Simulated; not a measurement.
# Spin waves in MnGaGe

MnGaGe in the tetragonal space group P4/nmm, with a = 3.946 Å and c = 5.911 Å. Magnons computed with PBEsol, from exchange couplings between the atomic moments.

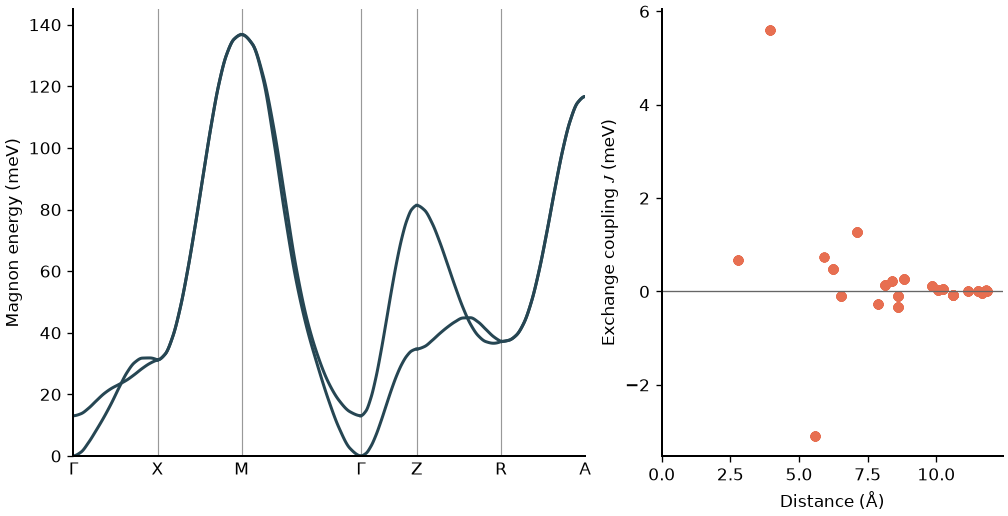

The order computed is ferromagnetic, with moments of 2.12 μB on Mn. Of the magnetic orders that were compared for this material it has the lowest energy; the real crystal may still order differently. Two branches, one for each magnetic atom of the cell, reach up to 136.8 meV, at M. The right-hand panel shows the strongest couplings. The largest, 5.6 meV between Mn atoms 3.95 Å apart, favours parallel moments. Energies are minus the sum of J e·e′ over all pairs, each counted twice, with unit vectors e. The calculation is adiabatic: no gap from magnetic anisotropy, and no damping, which in a metal can wash out the upper branches.

The structure is taken as given: this run doesn't tell whether it is the form that the compound takes at room conditions.

Measured cost: 40 min on 4 threads of Arm Neoverse V1, shared host (SCF, exchange couplings and bands, from a saved state, PBEsol, spin-polarised, MnGaGe, 6 atoms, k-mesh 10×10×6, cutoff 420 eV). The earlier runs whose files it reads are not counted.
